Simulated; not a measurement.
## Run report: GeW₂Si₄, single-point calculation

System: GeW₂Si₄ (slab, 7 atoms in the cell).
Method: DFT, PBEsol, plane waves, PAW, no spin polarisation.

The structure derives from an entry of the Crystallography Open Database. Figures and captions count atoms from 1; the log counts them from 0 in places.

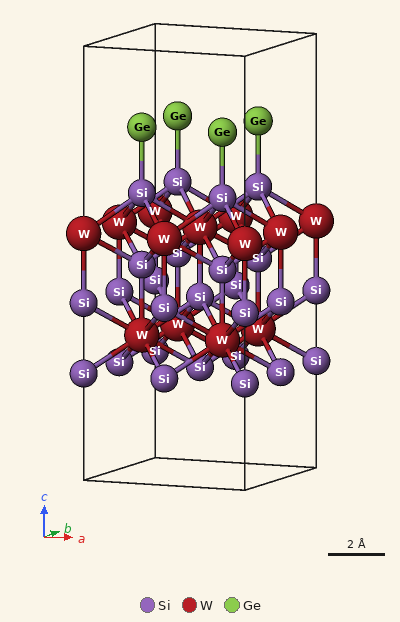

Fig. 1: The structure as given in the input (ball-and-stick view of the 2 × 2 repeat of the cell, with the vacuum cut short, seen slightly off an axis).

## Input
```yaml
crystal:
  lattice:
    - [3.2024995627, 0.0, 0.0]
    - [0.0, 3.2024995627, 0.0]
    - [0.0, 0.0, 25.4948902235]
  atoms:
    - { symbol: Si, position: [0.0, 0.0, 0.3334001412] }
    - { symbol: W, position: [0.5, 0.5, 0.3841362679] }
    - { symbol: Si, position: [0.0, 0.0, 0.4348723945] }
    - { symbol: Si, position: [0.5, 0.5, 0.485389587] }
    - { symbol: W, position: [0.0, 0.0, 0.5347948295] }
    - { symbol: Si, position: [0.5, 0.5, 0.5885943419] }
    - { symbol: Ge, position: [0.5, 0.5, 0.683167649] }
basis:
  ecutwfc: 420
kpoints:
  mp_grid: { grid: [9, 9, 1] }
hamiltonian:
  xc: pbesol
scf:
  occupations: { method: tetrahedron_uncorrected }
output:
  forces: true
  eigenvalues: true
efield:
  axis: 3
  dipole_correction: true
  ramp_width: 0.04
```

Command:
```bash
dft run input.yaml --threads 1 --pin off --max-ram 2560MiB --backend cpu --events-out ev --progress --plain --runs-dir out
```

## What the program printed
```
Engine: dft, x86_64-unknown-linux-gnu
Pseudopotentials: kind: paw
Pseudopotential: Si, paw, valence charge 4, recommended cutoff 420 eV (normal), Si.paw
Pseudopotential: W, paw, valence charge 14, recommended cutoff 420 eV (normal), W.paw
Pseudopotential: Ge, paw, valence charge 14, recommended cutoff 420 eV (normal), Ge.paw
Functional definition: PBEsol
  exchange = pbesol_x
  correlation = pbesol_c
Crystal: 7 atoms, lattice volume = 261.476 Å³
Basis set: ecut = 420 eV, 5133 PW (Γ), exchange–correlation on 48×48×360 points (8 copies of the dense FFT grid, shifted against one another)
Bands: 36, of which v1, the nominal top of the filled ones, is band 29 counted from 1 (28 counted from 0)
Symmetry: 8 space group operations
Space group: P4mm (ITA 99), of the structure as read, at distance tolerance 6.4e-5 Å
k-points: 15 of 81
Non-local potential: Si, projectors of the file, l = 0: 2, l = 1: 2, l = 2: 2
Non-local potential: W, projectors of the file, l = 0: 3, l = 1: 2, l = 2: 2, l = 3: 1
Non-local potential: Ge, projectors of the file, l = 0: 2, l = 1: 2, l = 2: 3, l = 3: 1
PAW form: soft (Blöchl's): semilocal exchange-correlation on the pseudo side does not see the compensation charge
PAW frozen core: Si, regenerated for the run's functional, and the local potential with it (the file was generated under x = pbe(κ = 0.804, μ = 0.2195149727645171), c = pbe(β = 0.06672455060314922))
PAW frozen core: W, regenerated for the run's functional, and the local potential with it (the file was generated under x = pbe(κ = 0.804, μ = 0.2195149727645171), c = pbe(β = 0.06672455060314922))
PAW frozen core: Ge, regenerated for the run's functional, and the local potential with it (the file was generated under x = pbe(κ = 0.804, μ = 0.2195149727645171), c = pbe(β = 0.06672455060314922))
PAW one-centre angular grid: Si, 110 points (default); XC on 64 Gauss nodes
PAW one-centre angular grid: W, 590 points (default); XC on 64 Gauss nodes
PAW one-centre angular grid: Ge, 590 points (default); XC on 64 Gauss nodes
Initial density: superposition of atomic densities (neutral atoms: chi_scale 0, normalization atom), corrected by the library's trained network
Initial wavefunctions: pseudopotential atomic-orbital guess
Functional: x = pbesol(κ = 0.804, μ = 0.12345679012345678), c = pbesol(β = 0.046)
SCF iter   1: F=—  HF=-27251.702000 eV  |F-HF|=—  |Δ(HF+E_count)|=         —  Δρ=4.73e-3  dr2=5.13e-1  ethr=1.77e-3  p=-0.008 e·Å  D=-5.51e-3 V/Å  ΔV_dip=0.14 eV  dr2_dipole=1.59e-2  V_vac-E_F(+/−)=5.26/5.12 eV  ⟨swp⟩=11.4  Hψ=3209  notcnv=0
efield: sawtooth ramp at fractional position 0.9883 (placed from the atoms, in the widest stretch of the axis that holds none; the zero of the levels goes with the place), width 0.0400; the density the first Hamiltonian is built on has a dipole p = -0.008 e·Å; the dipole correction subtracts the counter field D = -5.51e-3 V/Å, which shifts the + side's vacuum level by +0.14 eV against the − side's; the planar-averaged density in the ramp window peaks in size at 3.3e-5 e/Å³
preconditioner: auto → none  [metal: no gap  n_scr=44 (ndim 8)  ℏωp=13.0 eV  f_vac=0.509  sad-step TF]
SCF iter   2: F=—  HF=-27251.680431 eV  |F-HF|=—  |Δ(HF+E_count)|=   2.16e-2  Δρ=2.16e-3  dr2=1.30e-1  ethr=8.85e-4  p=-0.008 e·Å  D=-5.61e-3 V/Å  ΔV_dip=0.14 eV  dr2_dipole=7.38e-2  V_vac-E_F(+/−)=5.24/5.10 eV  ⟨swp⟩=1.3  Hψ=671  notcnv=0  defer=12  κ⁻¹=1.0e0(r=1)
SCF iter   3: F=—  HF=-27254.374378 eV  |F-HF|=—  |Δ(HF+E_count)|=    2.69e0  Δρ=3.29e-2  dr2=1.50e2  ethr=2.24e-4  p=-0.224 e·Å  D=-1.55e-1 V/Å  ΔV_dip=3.95 eV  dr2_dipole=8.91e1  V_vac-E_F(+/−)=6.59/2.64 eV  ⟨swp⟩=6.7  Hψ=2032  notcnv=0  defer=25  κ⁻¹=1.6e-3(r=2)
SCF iter   4: F=—  HF=-27251.712165 eV  |F-HF|=—  |Δ(HF+E_count)|=    2.66e0  Δρ=4.99e-3  dr2=6.07e-1  ethr=2.24e-4  p=-0.037 e·Å  D=-2.59e-2 V/Å  ΔV_dip=0.66 eV  dr2_dipole=8.41e-3  V_vac-E_F(+/−)=5.27/4.60 eV  ⟨swp⟩=5.4  Hψ=1406  notcnv=0  defer=33  κ⁻¹=6.5e-4(r=3)
SCF iter   5: F=—  HF=-27251.677557 eV  |F-HF|=—  |Δ(HF+E_count)|=   3.46e-2  Δρ=1.79e-3  dr2=9.39e-2  ethr=2.24e-4  p=-0.019 e·Å  D=-1.30e-2 V/Å  ΔV_dip=0.33 eV  dr2_dipole=1.71e-2  V_vac-E_F(+/−)=5.04/4.71 eV  ⟨swp⟩=3.6  Hψ=926  notcnv=0  defer=30  κ⁻¹=4.4e-5(r=4)
SCF iter   6: F=—  HF=-27251.673168 eV  |F-HF|=—  |Δ(HF+E_count)|=   4.39e-3  Δρ=7.53e-4  dr2=6.48e-3  ethr=1.62e-4  p=-0.027 e·Å  D=-1.89e-2 V/Å  ΔV_dip=0.48 eV  dr2_dipole=7.02e-5  V_vac-E_F(+/−)=5.12/4.64 eV  ⟨swp⟩=2.1  Hψ=695  notcnv=0  defer=30  κ⁻¹=4.2e-6(r=5)
SCF iter   7: F=—  HF=-27251.673124 eV  |F-HF|=—  |Δ(HF+E_count)|=   4.36e-5  Δρ=2.85e-4  dr2=2.63e-4  ethr=1.12e-5  p=-0.031 e·Å  D=-2.17e-2 V/Å  ΔV_dip=0.55 eV  dr2_dipole=2.53e-5  V_vac-E_F(+/−)=5.10/4.55 eV  ⟨swp⟩=2.4  Hψ=746  notcnv=0  defer=30  κ⁻¹=1.3e-6(r=6)
SCF iter   8: F=—  HF=-27251.673169 eV  |F-HF|=—  |Δ(HF+E_count)|=   4.47e-5  Δρ=8.19e-5  dr2=2.99e-5  ethr=4.54e-7  p=-0.033 e·Å  D=-2.27e-2 V/Å  ΔV_dip=0.58 eV  dr2_dipole=6.57e-6  V_vac-E_F(+/−)=5.09/4.51 eV  ⟨swp⟩=3.5  Hψ=996  notcnv=0  defer=30  κ⁻¹=8.7e-8(r=7)
SCF iter   9: F=—  HF=-27251.673224 eV  |F-HF|=—  |Δ(HF+E_count)|=   5.54e-5  Δρ=3.26e-5  dr2=1.02e-5  ethr=5.15e-8  p=-0.033 e·Å  D=-2.29e-2 V/Å  ΔV_dip=0.58 eV  dr2_dipole=2.89e-6  V_vac-E_F(+/−)=5.09/4.50 eV  ⟨swp⟩=2.9  Hψ=828  notcnv=0  defer=30  κ⁻¹=2.1e-8(r=8)
SCF iter  10: F=—  HF=-27251.673225 eV  |F-HF|=—  |Δ(HF+E_count)|=   1.22e-6  Δρ=1.69e-5  dr2=3.60e-6  ethr=1.77e-8  p=-0.033 e·Å  D=-2.28e-2 V/Å  ΔV_dip=0.58 eV  dr2_dipole=5.83e-7  V_vac-E_F(+/−)=5.09/4.50 eV  ⟨swp⟩=2.9  Hψ=801  notcnv=0  defer=30  κ⁻¹=1.1e-8(r=8)
SCF iter  11: F=—  HF=-27251.673225 eV  |F-HF|=—  |Δ(HF+E_count)|=   1.08e-7  Δρ=5.18e-6  dr2=2.79e-7  ethr=6.21e-9  p=-0.033 e·Å  D=-2.29e-2 V/Å  ΔV_dip=0.58 eV  dr2_dipole=6.52e-8  V_vac-E_F(+/−)=5.09/4.50 eV  ⟨swp⟩=3.0  Hψ=803  notcnv=0  defer=30  κ⁻¹=8.4e-10(r=8)
iter 12 met the thresholds in force, and the SCF goes on: an eigenvalue changes by 29.70 meV, over its tolerance of 10.00 meV (output.eigenvalues, Limitations)
SCF iter  12: F=-27251.673225 eV  HF=-27251.673225 eV  |F-HF|=1.85e-8  |Δ(HF+E_count)|=   3.36e-8  Δρ=1.91e-6  dr2=2.51e-8  ethr=1.72e-10  p=-0.033 e·Å  D=-2.29e-2 V/Å  ΔV_dip=0.58 eV  dr2_dipole=2.78e-9  V_vac-E_F(+/−)=5.09/4.50 eV  ⟨swp⟩=12.1  Hψ=2480  notcnv=0  κ⁻¹=1.6e-8(r=8)
iter 13 met the thresholds in force, and the SCF goes on: an eigenvalue changes by 29.70 meV, over its tolerance of 10.00 meV (output.eigenvalues, Limitations)
SCF iter  13: F=-27251.673225 eV  HF=-27251.673225 eV  |F-HF|=2.99e-8  |Δ(HF+E_count)|=   4.62e-9  Δρ=5.42e-7  dr2=1.99e-8  ethr=4.33e-11  p=-0.033 e·Å  D=-2.29e-2 V/Å  ΔV_dip=0.58 eV  dr2_dipole=1.11e-8  V_vac-E_F(+/−)=5.09/4.50 eV  ⟨swp⟩=3.0  Hψ=2020  notcnv=0  κ⁻¹=7.0e-8(r=8)
SCF iter  14: F=-27251.673225 eV  HF=-27251.673225 eV  |F-HF|=9.92e-8  |Δ(HF+E_count)|=   1.80e-9  Δρ=8.08e-7  dr2=6.23e-8  ethr=3.43e-11  p=-0.033 e·Å  D=-2.29e-2 V/Å  ΔV_dip=0.58 eV  dr2_dipole=3.80e-8  V_vac-E_F(+/−)=5.09/4.50 eV  ⟨swp⟩=2.5  Hψ=1445  notcnv=0
SCF 1 converged in 14 iterations: F = -27251.673225 eV  dr2 = 6.23e-8
  greatest PAW one-centre occupation: 1.000 electrons in one spin orbital (limit 2), on the W atom at site 4 (counted from 0), in its partial waves of l = 0
```

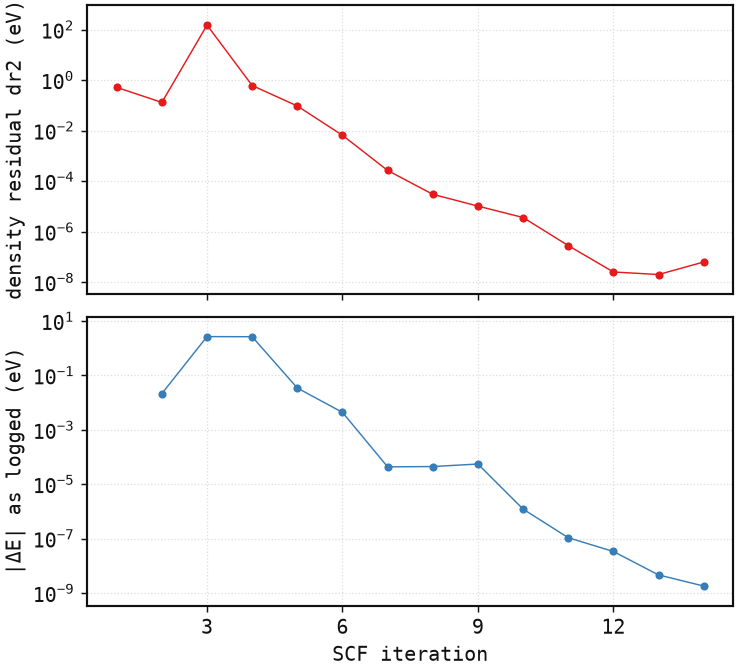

Fig. 2: Convergence of the self-consistent field: density residual dr2 and size of the energy change against the SCF iteration. The residual falls unevenly and jumps up by a factor of two or more 2 times on the way down.

```
SCF converged after 14 iterations
Stability not checked: this state was not tested for a lower state beside it, because the mixer in use, unlike msr1, does not test its closes by its own steps (another_mixer; see scf.mixing.algorithm and scf.lower_state_search)
an eigenvalue changed by more than its tolerance at an iteration that met the thresholds in force, so the SCF went on 2 times: the last check found none over its tolerance
Free energy (F): -27251.673225 eV
Harris-Foulkes:  -27251.673225 eV  (|F-HF|=9.92e-8)
Internal energy: -27251.672099 eV  (E = F + TS)
E sigma→0 (E₀):  -27251.673225 eV
Entropy (-TS):   -0.001126 eV (-0.161 meV/atom)
Fermi energy:    2.901973 eV
Dipole field:    D = -0.023103 V/Å  (p = -0.033384 e·Å, saw-weighted, corrected)
Work function:   Φ+ = 5.0887 eV   Φ− = 4.4997 eV
Levels:          The Fermi level and band energies are counted from a zero that moves with the ramp; work functions are not
--- Per-component energies (eV) ---
  E_band       = -967.486559
  E_kinetic    = 1181.290507
  E_local      = -47434.742887  (includes V_loc(G=0)·N_el)
  E_nonlocal   = 525.801148
  E_hartree    = 23032.069467
  E_xc         = -826.919051
  E_vxc        = -732.776374  (∫ρ·V_xc dr)
  E_paw        = -20843.398161  (= ΣΔE_a)
  E_vpaw       = -571.368425  (= ΣTr[D̂ρ^β])
  E_aug_tail   = 0.000143  (compensation charges beyond the density's cutoff)
  E_efield     = 0.000386  (sawtooth field / dipole correction)
  E_vefield    = 0.188040  (∫n·V_field dr)
  E_ewald      = 17112.738587
  E_core_change = 1.487763  (= ΣΔE_core)
  E_smearing   = -0.001126  (= −TS)
  E_closure    = -0.000000  (closes the sum)
  Σ components = -27251.673225   (vs F -27251.673225, Δ=0.00e0)
--- Forces (eV/Å), atoms counted from 1 ---
  atom   1  Si     0.00000000     0.00000000     0.41079523
  atom   2  W      0.00000000     0.00000000    -0.15276528
  atom   3  Si     0.00000000     0.00000000    -0.27856345
  atom   4  Si     0.00000000     0.00000000     0.05332674
  atom   5  W     -0.00000000     0.00000000    -0.04573095
  atom   6  Si     0.00000000     0.00000000     0.03514244
  atom   7  Ge     0.00000000     0.00000000    -0.02214051
  max |Σ_I F_I| component: 6.42e-5 eV/Å
--- Band table (eV; the first three rows and the last of 15) ---
  k-point 0: bands = ["-70.7081", "-70.6392", "-35.0171", "-34.9590", "-34.9590", "-34.9386", "-34.8802", "-34.8802", "-21.3795", "-21.3280", "-21.2819", "-21.2671", "-21.2671", "-10.3835", "-8.4030", "-7.1015", "-5.8245", "-3.3282", "-2.1916", "-0.5888", "-0.2462", "0.7194", "0.7194", "0.9725", "1.8847", "2.3610", "2.3610", "3.7645", "3.8193", "3.9978", "4.0641", "4.0641", "5.6890", "5.6890", "6.4201", "7.2512"]
  k-point 1: bands = ["-70.7072", "-70.6383", "-35.0140", "-34.9859", "-34.9565", "-34.9356", "-34.9067", "-34.8777", "-21.3756", "-21.3295", "-21.2803", "-21.2689", "-21.2670", "-10.1893", "-8.1925", "-6.9640", "-5.6752", "-3.2978", "-2.0424", "-0.9123", "-0.2673", "0.3230", "0.8117", "0.8492", "1.8459", "2.2240", "2.4100", "2.8958", "3.0949", "3.6495", "4.0866", "5.0683", "5.1258", "6.1588", "6.5469", "6.6160"]
  k-point 2: bands = ["-70.7048", "-70.6360", "-35.0532", "-35.0064", "-34.9732", "-34.9502", "-34.9281", "-34.8714", "-21.3661", "-21.3333", "-21.2758", "-21.2733", "-21.2666", "-9.6227", "-7.5946", "-6.5675", "-5.2541", "-3.4566", "-1.9915", "-1.6180", "-0.6209", "0.0226", "0.7455", "0.9768", "1.3105", "1.8308", "2.0139", "2.1423", "2.7389", "3.4533", "3.8920", "4.4945", "4.7894", "6.1365", "6.6461", "7.0319"]
  k-point 14: bands = ["-70.6928", "-70.6240", "-35.1472", "-35.1465", "-35.0665", "-35.0659", "-34.9692", "-34.8918", "-21.3557", "-21.3117", "-21.2801", "-21.2800", "-21.2577", "-6.2879", "-6.0570", "-4.2001", "-3.5281", "-3.4721", "-2.3922", "-1.5979", "-0.9897", "-0.9593", "-0.8119", "-0.5878", "0.5002", "0.9531", "1.2266", "1.2772", "2.4864", "2.5526", "3.5877", "3.9277", "5.4444", "5.8239", "6.1099", "6.1987"]
```

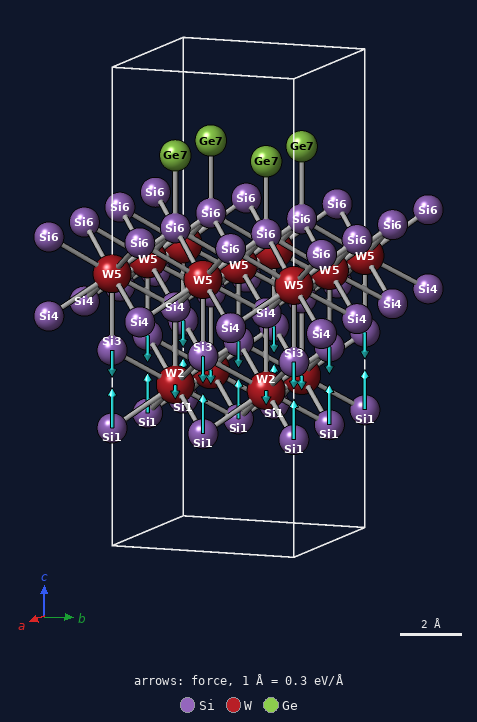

Fig. 3: Forces on the atoms as teal arrows (ball-and-stick view of the 2 × 2 repeat of the cell, with the vacuum cut short, seen slightly off an axis; bonded neighbours outside the cell are drawn too; atoms are numbered from 1 in the order of the input); the smallest are left out. The largest act on Si1 (0.41 eV/Å); Si3 (0.28 eV/Å); W2 (0.15 eV/Å). The geometry is not a stationary point of this energy.

## Key numbers

- outcome: converged
- electrons treated: 58
- free energy: −27251.6732 eV
- Fermi energy: 2.902 eV
- gap on the k-point mesh: none (metallic)
- largest force (length of the vector): 0.411 eV/Å
- hardware: 1 thread of AMD EPYC (Zen 3), 32 GiB of memory available, shared host
- wall time: 36 s
- peak memory: 0.51 GiB

## Remarks

Settings chosen away from the usual ones: scf.occupations.width removed; scf.occupations.method set to tetrahedron_uncorrected (from gaussian). Spin–orbit coupling is left out, which matters for W.
